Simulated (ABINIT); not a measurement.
Two runs on Diamond (Fd-3m, 2 atoms a cell).

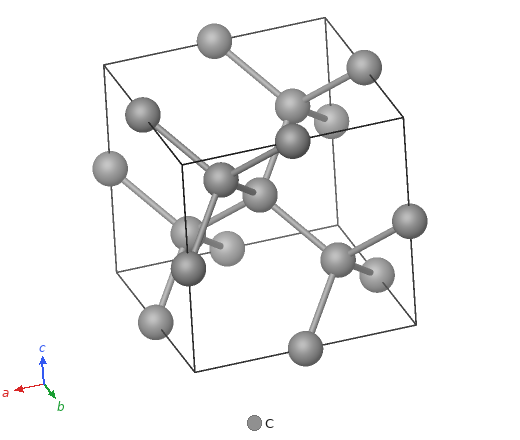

The structure (carbon grey). Some periodic images of atoms are drawn too.

```xyz
2
Lattice="0.0000 1.7834 1.7834 1.7834 0.0000 1.7834 1.7834 1.7834 0.0000" Properties=species:S:1:pos:R:3 pbc="T T T"
C     0.0000    0.0000    0.0000
C     0.8917    0.8917    0.8917
```

The cell and positions come from the Crystallography Open Database and are kept as given unless a step says otherwise.

The first (ABINIT, G0W0 on LDA, norm-conserving files, 6×6×6 mesh, 58 bands, screening to 244.9 eV, Godby-Needs plasmon pole) moved the gap on the mesh from 4.16 eV to 5.65 eV.

Q: What gap does the second give (ABINIT, evGW0 on LDA, norm-conserving files, 6×6×6 mesh, 58 bands, screening to 244.9 eV, Godby-Needs plasmon pole, carried to self-consistency)?

5.82 eV, that is +0.17 eV from the first. Updating the levels in G widens the gap a little.

The 6×6×6 mesh is coarse for this cell, which bears on the long-range parts of exchange and screening.

Wall times in the study that this comes from, which may hold more runs than are used here (ABINIT, LDA, C, 2 atoms, cutoff 37 Ha), all on 4 MPI ranks of Arm Neoverse V1, shared host:

| run | k-mesh | bands | screening cutoff | frequencies | runs | wall time |
| --- | --- | --- | --- | --- | --- | --- |
| SCF | 10×10×10 | – | – | – | 1 | 3.6 s |
| states at fixed density | 6×6×6 | 66 | – | – | 1 | 4.5 s |
| screening | 6×6×6 | 58 | 9 Ha | plasmon pole | 1 | 10 s |
| G0W0 self-energy | 6×6×6 | 58 | 9 Ha | plasmon pole | 1 | 6.9 s |
| evGW0 self-energy, one cycle | 6×6×6 | 58 | 9 Ha | plasmon pole | 3 | 1.7 min each |

Each time is that of one step. Some steps read the files of earlier runs, which need not all be listed here.

[Paths, hosts, dates, memory and timing lines, banners, echoed tables and standing remarks are left out of the program output.]

[Logs are printed without paths, hosts, clocks, repeated set-up lines and the standing remarks that a program may print on its own settings, such as how far it seeks lower states.]

[Runs of the session that timed out or met a known fault of the program may be left out.]

[Hosts, paths, dates, database ids (printed as entryN), source tags and the programs' standing remarks are cut or masked in the printed files.]

[G0W0 gaps are taken among the corrected bands and points alone; a level outside them can change the order at an edge.]

[Where the unnamed code stands beside ABINIT at settings called matched, ABINIT's density can come from a denser mesh and the files from another edition; pairs whose starting gaps differed by over 0.03 eV were left out, so agreement reads better than it is.]
